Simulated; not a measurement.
# BP6: geometry relaxation (part 1 of 2)

The run: geometry relaxation of BP6 (slab, 7 atoms in the cell). Method and program: DFT PBEsol, scalar-relativistic, plane waves, PAW, no spin polarisation.

The structure derives from an entry of the Crystallography Open Database. The input holds or restrains some coordinates. Forces given for the steps count only the free coordinates. It belongs to a series of runs on one base structure; here: B over the place (0/4, 1/4) of the surface cell, its height relaxed. Figures and captions count atoms from 1; the log counts them from 0 in places.

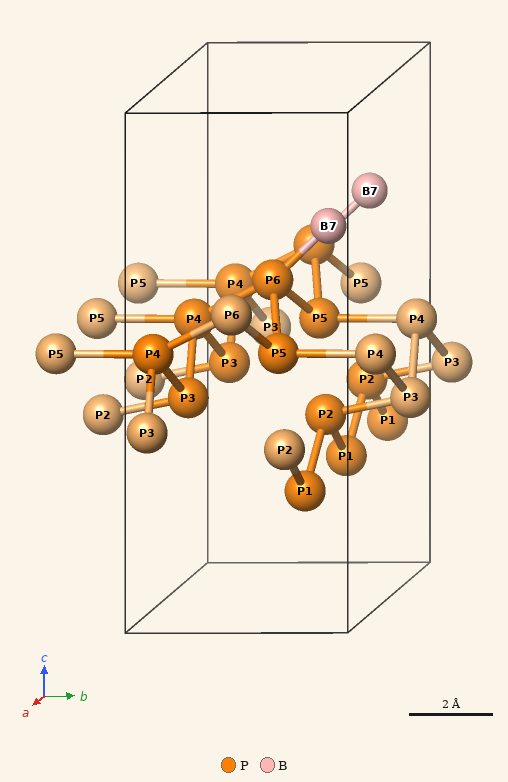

The structure as given in the input (ball-and-stick view of the 2 × 1 repeat of the cell, with the vacuum cut short, seen slightly off an axis; neighbours outside the cell are drawn fainter; atoms are numbered from 1 in the order of the input). An atom can appear more than once, as a periodic image.

## The input
```yaml
crystal:
  lattice:
    - [3.3174142475, 0.0, 0.0]
    - [-1.6587071238, 5.1453560762, 0.0]
    - [0.0, 0.0, 24.68402887]
  atoms:
    - { symbol: P, position: [0.8947174912, 0.7894349824, 0.3443522143] }
    - { symbol: P, position: [0.3947174912, 0.7894349824, 0.4045877687] }
    - { symbol: P, position: [0.6052825088, 0.2105650176, 0.4293701976] }
    - { symbol: P, position: [0.0694122186, 0.1381482049, 0.4905487024] }
    - { symbol: P, position: [0.8300705687, 0.6578428178, 0.4827001852] }
    - { symbol: P, position: [0.2652412103, 0.527656661, 0.5376363345] }
    - { symbol: B, position: [0.2652412103, 0.777656661, 0.5927326888] }
basis:
  ecutwfc: 420
kpoints:
  mp_grid: { grid: [9, 6, 1] }
hamiltonian:
  xc: pbesol
scf:
  occupations: { method: gaussian, width: 0.1 }
output:
  forces: true
  eigenvalues: true
  write_density: true
  write_potential: true
  elf: true
  volumetric_format: npy
relax:
  adjacent_minimum: "off"
  f_tol: 0.02
  max_steps: 25
  constraints: [{ sites: [0, 1, 2, 3, 4, 5] }, { site: 6, fix: xy }]
efield:
  axis: 3
  dipole_correction: true
  ramp_width: 0.04
```

Machine: 1 thread of Intel Xeon @ 2.50GHz (Skylake/Cascade Lake), 32 GiB of memory available, shared host.

Command:
```bash
dft run input.yaml --threads 1 --pin off --max-ram 2560MiB --backend cpu --events-out ev --progress --plain --runs-dir out
```

## The program's output
```
Engine: dft, x86_64-unknown-linux-gnu
Pseudopotentials: kind: paw
Pseudopotential: P, paw, valence charge 5, recommended cutoff 420 eV (normal), P.paw
Pseudopotential: B, paw, valence charge 3, recommended cutoff 420 eV (normal), B.paw
Functional definition: PBEsol
  exchange = pbesol_x
  correlation = pbesol_c
Crystal: 7 atoms, lattice volume = 421.339 Å³
Basis set: ecut = 420 eV, 8199 PW (Γ), exchange–correlation on 48×80×360 points (8 copies of the dense FFT grid, shifted against one another)
Bands: 24, of which v1, the nominal top of the filled ones, is band 17 counted from 1 (16 counted from 0)
Symmetry: 1 space group operations
Space group: P1 (ITA 1), of the structure as read, at distance tolerance 7.5e-5 Å
k-points: 28 of 54 (time reversal used)
Non-local potential: P, projectors of the file, l = 0: 2, l = 1: 2, l = 2: 2
Non-local potential: B, projectors of the file, l = 0: 2, l = 1: 2, l = 2: 1
PAW form: soft (Blöchl's): semilocal exchange-correlation on the pseudo side does not see the compensation charge
PAW frozen core: P, regenerated for the run's functional, and the local potential with it (the file was generated under x = pbe(κ = 0.804, μ = 0.2195149727645171), c = pbe(β = 0.06672455060314922))
PAW frozen core: B, regenerated for the run's functional, and the local potential with it (the file was generated under x = pbe(κ = 0.804, μ = 0.2195149727645171), c = pbe(β = 0.06672455060314922))
PAW one-centre angular grid: P, 110 points (default); XC on 64 Gauss nodes
PAW one-centre angular grid: B, 110 points (default); XC on 64 Gauss nodes
Initial density: superposition of atomic densities (neutral atoms: chi_scale 0, normalization atom), corrected by the library's trained network
Initial wavefunctions: pseudopotential atomic-orbital guess
Functional: x = pbesol(κ = 0.804, μ = 0.12345679012345678), c = pbesol(β = 0.046)
SCF iter   1: F=—  HF=-4586.983877 eV  |F-HF|=—  |Δ(HF+E_count)|=         —  Δρ=4.34e-3  dr2=5.42e-1  ethr=1.77e-3  p=-0.018 e·Å  D=-7.54e-3 V/Å  ΔV_dip=0.19 eV  dr2_dipole=1.19e-1  V_vac-E_F(+/−)=5.76/5.58 eV  ⟨swp⟩=11.2  Hψ=5401  notcnv=0
efield: sawtooth ramp at fractional position 0.9485 (placed from the atoms, in the widest stretch of the axis that holds none; the zero of the levels goes with the place), width 0.0400; the density the first Hamiltonian is built on has a dipole p = -0.018 e·Å; the dipole correction subtracts the counter field D = -7.54e-3 V/Å, which shifts the + side's vacuum level by +0.19 eV against the − side's; the planar-averaged density in the ramp window peaks in size at 4.7e-6 e/Å³
preconditioner: auto → LDOS  [metal: Δε(μ)=0.003 eV  Ē_g=8.342 eV  σ=0.100 eV  W_gap=0.02  n_scr=36 (ndim 8)  ℏωp=10.4 eV  f_vac=0.628  D(μ)=4.65/eV (n_scr^D=20)  β→1.0]
SCF iter   2: F=—  HF=-4586.950182 eV  |F-HF|=—  |Δ(HF+E_count)|=   3.37e-2  Δρ=1.83e-3  dr2=2.62e-2  ethr=1.64e-3  p=-0.026 e·Å  D=-1.10e-2 V/Å  ΔV_dip=0.27 eV  dr2_dipole=5.01e-3  V_vac-E_F(+/−)=5.61/5.34 eV  ⟨swp⟩=1.1  Hψ=901  notcnv=0  defer=3
SCF iter   3: F=—  HF=-4586.949790 eV  |F-HF|=—  |Δ(HF+E_count)|=   3.92e-4  Δρ=8.72e-4  dr2=1.49e-2  ethr=7.95e-5  p=-0.020 e·Å  D=-8.59e-3 V/Å  ΔV_dip=0.21 eV  dr2_dipole=9.70e-4  V_vac-E_F(+/−)=5.59/5.38 eV  ⟨swp⟩=2.5  Hψ=1016  notcnv=0  defer=41
SCF iter   4: F=—  HF=-4586.948499 eV  |F-HF|=—  |Δ(HF+E_count)|=   1.29e-3  Δρ=2.54e-4  dr2=5.11e-4  ethr=4.53e-5  p=-0.021 e·Å  D=-9.17e-3 V/Å  ΔV_dip=0.23 eV  dr2_dipole=2.01e-6  V_vac-E_F(+/−)=5.58/5.35 eV  ⟨swp⟩=2.6  Hψ=924  notcnv=0  defer=41
SCF iter   5: F=—  HF=-4586.948451 eV  |F-HF|=—  |Δ(HF+E_count)|=   4.74e-5  Δρ=1.06e-4  dr2=1.92e-4  ethr=1.55e-6  p=-0.021 e·Å  D=-8.87e-3 V/Å  ΔV_dip=0.22 eV  dr2_dipole=5.73e-6  V_vac-E_F(+/−)=5.58/5.36 eV  ⟨swp⟩=2.5  Hψ=1192  notcnv=0  defer=29
SCF iter   6: F=—  HF=-4586.948440 eV  |F-HF|=—  |Δ(HF+E_count)|=   1.10e-5  Δρ=3.38e-5  dr2=1.31e-5  ethr=5.81e-7  p=-0.021 e·Å  D=-8.88e-3 V/Å  ΔV_dip=0.22 eV  dr2_dipole=6.49e-7  V_vac-E_F(+/−)=5.58/5.36 eV  ⟨swp⟩=2.5  Hψ=967  notcnv=0  defer=28
iter 7 did not close the SCF: its close was put off until two iterations running show no level that it waits for move by more than its bar (scf_convergence_deferred on its scf_iter line)
SCF iter   7: F=-4586.948440 eV  HF=-4586.948441 eV  |F-HF|=5.69e-7  |Δ(HF+E_count)|=   6.88e-7  Δρ=9.07e-6  dr2=1.11e-6  ethr=3.03e-8  p=-0.021 e·Å  D=-8.88e-3 V/Å  ΔV_dip=0.22 eV  dr2_dipole=9.06e-8  V_vac-E_F(+/−)=5.58/5.36 eV  ⟨swp⟩=20.9  Hψ=7424  notcnv=0
SCF iter   8: F=-4586.948441 eV  HF=-4586.948441 eV  |F-HF|=6.15e-8  |Δ(HF+E_count)|=   1.53e-7  Δρ=3.02e-6  dr2=8.06e-8  ethr=3.36e-9  p=-0.021 e·Å  D=-8.88e-3 V/Å  ΔV_dip=0.22 eV  dr2_dipole=1.23e-8  V_vac-E_F(+/−)=5.58/5.36 eV  ⟨swp⟩=9.8  Hψ=5522  notcnv=0
SCF 1 converged in 8 iterations: F = -4586.948441 eV  dr2 = 8.06e-8
  greatest PAW one-centre occupation: 0.824 electrons in one spin orbital (limit 2), on the P atom at site 2 (counted from 0), in its partial waves of l = 0
relax step   1: F+E_penalty+E_count = -4586.94844111 eV  Δ(F+E_penalty+E_count) = +0.000e0 eV  max|allowed force component| = 1.454e-1 eV/Å  Δτ_max = 0.0000 Å  (8 SCF iters, dr2 threshold 1.00e-5 eV, accepted)
Initial density: handed on by an earlier stage of this run
Initial wavefunctions: those handed on with the density
iter 1 solved again at ethr=8.17e-6 eV; its pass at ethr=3.10e-3 eV (dr2=2.70e-3 eV) is discarded
SCF iter   1: F=—  HF=-4586.949803 eV  |F-HF|=—  |Δ(HF+E_count)|=         —  Δρ=3.16e-4  dr2=2.70e-3  ethr=8.17e-6  p=-0.021 e·Å  D=-8.88e-3 V/Å  ΔV_dip=0.22 eV  dr2_dipole=7.10e-4  V_vac-E_F(+/−)=5.59/5.37 eV  ⟨swp⟩=1.0  Hψ=2017  notcnv=0
efield: sawtooth ramp at fractional position 0.9485 (handed on by an earlier solve), width 0.0400; the density the first Hamiltonian is built on has a dipole p = -0.021 e·Å; the dipole correction subtracts the counter field D = -8.88e-3 V/Å, which shifts the + side's vacuum level by +0.22 eV against the − side's; the planar-averaged density in the ramp window peaks in size at 1.0e-7 e/Å³
preconditioner: auto → LDOS  [metal: Δε(μ)=0.022 eV  Ē_g=8.309 eV  σ=0.100 eV  W_gap=0.12  n_scr=36 (ndim 8)  ℏωp=10.4 eV  f_vac=0.626  D(μ)=4.37/eV (n_scr^D=20)  β→1.0]
SCF iter   2: F=—  HF=-4586.949681 eV  |F-HF|=—  |Δ(HF+E_count)|=   1.22e-4  Δρ=1.81e-4  dr2=2.66e-4  ethr=8.17e-6  p=-0.021 e·Å  D=-9.15e-3 V/Å  ΔV_dip=0.23 eV  dr2_dipole=2.35e-6  V_vac-E_F(+/−)=5.59/5.36 eV  ⟨swp⟩=1.8  Hψ=749  notcnv=0
SCF iter   3: F=—  HF=-4586.949623 eV  |F-HF|=—  |Δ(HF+E_count)|=   5.83e-5  Δρ=7.23e-5  dr2=1.19e-4  ethr=8.07e-7  p=-0.021 e·Å  D=-9.18e-3 V/Å  ΔV_dip=0.23 eV  dr2_dipole=2.02e-5  V_vac-E_F(+/−)=5.59/5.36 eV  ⟨swp⟩=2.3  Hψ=1097  notcnv=0
SCF iter   4: F=—  HF=-4586.949614 eV  |F-HF|=—  |Δ(HF+E_count)|=   8.75e-6  Δρ=2.78e-5  dr2=1.93e-5  ethr=3.59e-7  p=-0.021 e·Å  D=-9.18e-3 V/Å  ΔV_dip=0.23 eV  dr2_dipole=3.80e-6  V_vac-E_F(+/−)=5.59/5.36 eV  ⟨swp⟩=1.6  Hψ=809  notcnv=0
SCF iter   5: F=-4586.949613 eV  HF=-4586.949613 eV  |F-HF|=5.52e-7  |Δ(HF+E_count)|=   6.57e-7  Δρ=7.19e-6  dr2=8.69e-7  ethr=4.00e-9  p=-0.021 e·Å  D=-9.17e-3 V/Å  ΔV_dip=0.23 eV  dr2_dipole=1.34e-7  V_vac-E_F(+/−)=5.59/5.36 eV  ⟨swp⟩=17.3  Hψ=6832  notcnv=0
SCF 2 converged in 5 iterations: F = -4586.949613 eV  dr2 = 8.69e-7
relax step   2: F+E_penalty+E_count = -4586.94961258 eV  Δ(F+E_penalty+E_count) = -1.171e-3 eV  max|allowed force component| = 9.567e-2 eV/Å  Δτ_max = 0.0097 Å  (5 SCF iters, dr2 threshold 1.32e-6 eV, accepted)
SCF iter   1: F=—  HF=-4586.951092 eV  |F-HF|=—  |Δ(HF+E_count)|=         —  Δρ=6.12e-4  dr2=9.91e-3  ethr=2.97e-4  p=-0.021 e·Å  D=-9.17e-3 V/Å  ΔV_dip=0.23 eV  dr2_dipole=2.57e-3  V_vac-E_F(+/−)=5.60/5.37 eV  ⟨swp⟩=1.9  Hψ=1159  notcnv=0  defer=4
efield: sawtooth ramp at fractional position 0.9485 (handed on by an earlier solve), width 0.0400; the density the first Hamiltonian is built on has a dipole p = -0.021 e·Å; the dipole correction subtracts the counter field D = -9.17e-3 V/Å, which shifts the + side's vacuum level by +0.23 eV against the − side's; the planar-averaged density in the ramp window peaks in size at 1.2e-7 e/Å³
preconditioner: auto → LDOS  [metal: Δε(μ)=0.013 eV  Ē_g=8.315 eV  σ=0.100 eV  W_gap=0.07  n_scr=36 (ndim 8)  ℏωp=10.4 eV  f_vac=0.626  D(μ)=4.32/eV (n_scr^D=20)  β→1.0]
SCF iter   2: F=—  HF=-4586.950691 eV  |F-HF|=—  |Δ(HF+E_count)|=   4.01e-4  Δρ=3.47e-4  dr2=9.75e-4  ethr=3.00e-5  p=-0.023 e·Å  D=-9.67e-3 V/Å  ΔV_dip=0.24 eV  dr2_dipole=9.10e-6  V_vac-E_F(+/−)=5.60/5.36 eV  ⟨swp⟩=1.6  Hψ=1002  notcnv=0  defer=7
SCF iter   3: F=—  HF=-4586.950517 eV  |F-HF|=—  |Δ(HF+E_count)|=   1.74e-4  Δρ=1.41e-4  dr2=4.38e-4  ethr=2.96e-6  p=-0.023 e·Å  D=-9.71e-3 V/Å  ΔV_dip=0.24 eV  dr2_dipole=7.47e-5  V_vac-E_F(+/−)=5.60/5.36 eV  ⟨swp⟩=2.4  Hψ=1176  notcnv=0  defer=7
SCF iter   4: F=—  HF=-4586.950464 eV  |F-HF|=—  |Δ(HF+E_count)|=   5.28e-5  Δρ=5.53e-5  dr2=7.35e-5  ethr=1.33e-6  p=-0.023 e·Å  D=-9.70e-3 V/Å  ΔV_dip=0.24 eV  dr2_dipole=1.43e-5  V_vac-E_F(+/−)=5.60/5.36 eV  ⟨swp⟩=1.3  Hψ=736  notcnv=0  defer=7
SCF iter   5: F=—  HF=-4586.950461 eV  |F-HF|=—  |Δ(HF+E_count)|=   3.05e-6  Δρ=1.48e-5  dr2=3.49e-6  ethr=2.23e-7  p=-0.023 e·Å  D=-9.69e-3 V/Å  ΔV_dip=0.24 eV  dr2_dipole=4.76e-7  V_vac-E_F(+/−)=5.60/5.36 eV  ⟨swp⟩=1.2  Hψ=664  notcnv=0  defer=7
SCF iter   6: F=-4586.950462 eV  HF=-4586.950462 eV  |F-HF|=5.33e-8  |Δ(HF+E_count)|=   7.45e-7  Δρ=4.09e-6  dr2=1.02e-7  ethr=1.73e-9  p=-0.022 e·Å  D=-9.66e-3 V/Å  ΔV_dip=0.24 eV  dr2_dipole=5.35e-10  V_vac-E_F(+/−)=5.60/5.36 eV  ⟨swp⟩=19.9  Hψ=6840  notcnv=0
SCF 3 converged in 6 iterations: F = -4586.950462 eV  dr2 = 1.02e-7
relax step   3: F+E_penalty+E_count = -4586.95046176 eV  Δ(F+E_penalty+E_count) = -8.492e-4 eV  max|allowed force component| = 4.511e-3 eV/Å  Δτ_max = 0.0186 Å  (6 SCF iters, dr2 threshold 5.72e-7 eV, accepted)
iter 1 solved again at ethr=3.09e-10 eV; its pass at ethr=3.10e-3 eV (dr2=1.02e-7 eV) is discarded
SCF iter   1: F=—  HF=-4586.950465 eV  |F-HF|=—  |Δ(HF+E_count)|=         —  Δρ=4.09e-6  dr2=1.02e-7  ethr=3.09e-10  p=-0.022 e·Å  D=-9.66e-3 V/Å  ΔV_dip=0.24 eV  dr2_dipole=5.77e-10  V_vac-E_F(+/−)=5.60/5.36 eV  ⟨swp⟩=1.0  Hψ=2016  notcnv=0
efield: sawtooth ramp at fractional position 0.9485 (handed on by an earlier solve), width 0.0400; the density the first Hamiltonian is built on has a dipole p = -0.022 e·Å; the dipole correction subtracts the counter field D = -9.66e-3 V/Å, which shifts the + side's vacuum level by +0.24 eV against the − side's; the planar-averaged density in the ramp window peaks in size at 1.1e-7 e/Å³
preconditioner: auto → LDOS  [metal: Δε(μ)=0.012 eV  Ē_g=8.318 eV  σ=0.100 eV  W_gap=0.07  n_scr=36 (ndim 8)  ℏωp=10.4 eV  f_vac=0.626  D(μ)=4.35/eV (n_scr^D=20)  β→1.0]
SCF iter   2: F=-4586.950462 eV  HF=-4586.950462 eV  |F-HF|=3.38e-8  |Δ(HF+E_count)|=   3.62e-6  Δρ=2.37e-6  dr2=7.84e-8  ethr=3.03e-10  p=-0.022 e·Å  D=-9.64e-3 V/Å  ΔV_dip=0.24 eV  dr2_dipole=5.99e-9  V_vac-E_F(+/−)=5.60/5.36 eV  ⟨swp⟩=9.1  Hψ=5415  notcnv=0
SCF 4 converged in 2 iterations: F = -4586.950462 eV  dr2 = 7.84e-8
relax step   4: F+E_penalty+E_count = -4586.95046174 eV  Δ(F+E_penalty+E_count) = +2.174e-8 eV  max|allowed force component| = 4.331e-3 eV/Å  Δτ_max = 0.0000 Å  (2 SCF iters, accepted)
```

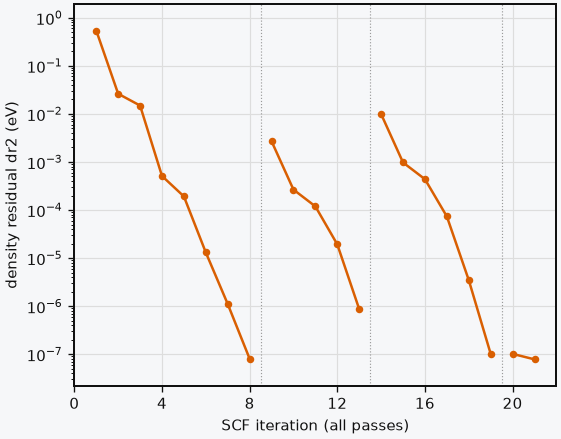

Convergence of the self-consistent field: density residual dr2 against the SCF iteration. The dotted lines part the SCF passes of the relaxation: geometry steps, rejected trials and re-solves on a re-selected basis. The passes take 8, 5, 6 and 2 iterations.

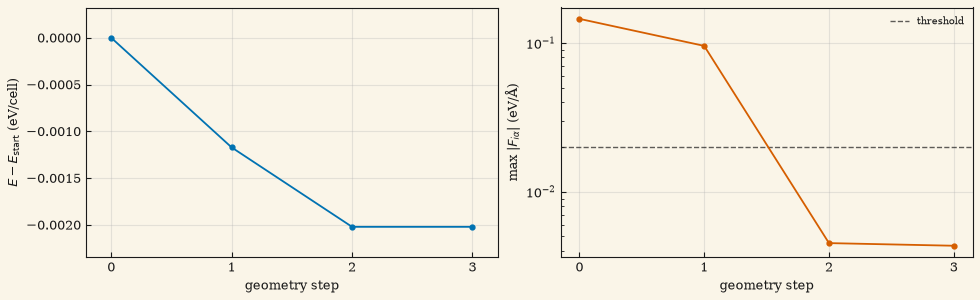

Progress of the restrained relaxation, step by step (the first geometry is step 0 here and step 1 in the log).

Time and hardware: the PBEsol relaxation behind this (7 atoms in its input) took 1.8 min of wall time on one thread of Intel Xeon Platinum 8259CL (Skylake/Cascade Lake). The machine was shared, and the program was a development build.
